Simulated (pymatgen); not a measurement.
# X-ray and neutron powder patterns of RbH

RbH, cubic, space group Fm3̄m (No. 225), a = 6.037 Å. Both patterns were computed from this one structure by kinematic theory, for Mo Kα radiation (0.7107 Å) and neutrons of 1.909 Å (nuclear scattering alone). The axis Q = 4π sin θ/λ doesn’t depend on the wavelength, so lines of the same planes stand at the same place.

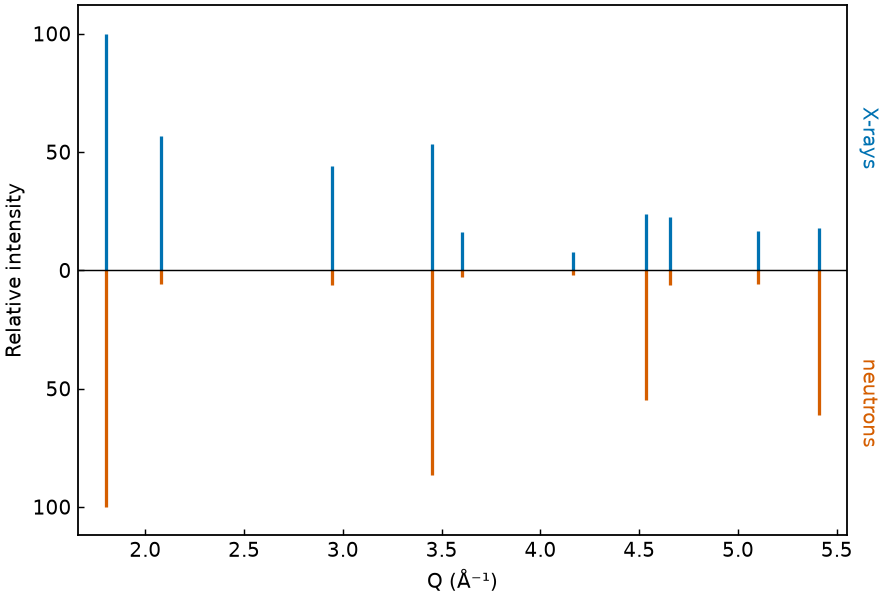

(111), at d = 3.486 Å, is the strongest line with both in the range shown. (511) goes from 18 % with X-rays to 61 % with neutrons. (200) goes from 57 % with X-rays to 6 % with neutrons. X-rays scatter from electrons, so Rb with 37 of them outweighs H with 1, and the atoms' scattering falls off towards high Q. Neutrons scatter from nuclei, without such a fall-off, and with scattering lengths that have nothing to do with the number of electrons: 7.1 fm for Rb and −3.7 fm for H. The negative sign of H means a phase opposite to that of the other nuclei. The X-ray pattern was computed with the atoms at rest, the neutron pattern with B factors of 0.5 to 0.9 Å². Both patterns are scaled to their strongest line in the range shown; lines under about 1 % are missing.

Run times and hardware (pymatgen, RbH), all on 1 thread of Arm Neoverse V1, shared host:

| run | wall time |
| --- | --- |
| X-ray powder pattern | 1.5 s |
| neutron powder pattern | 1.9 s |
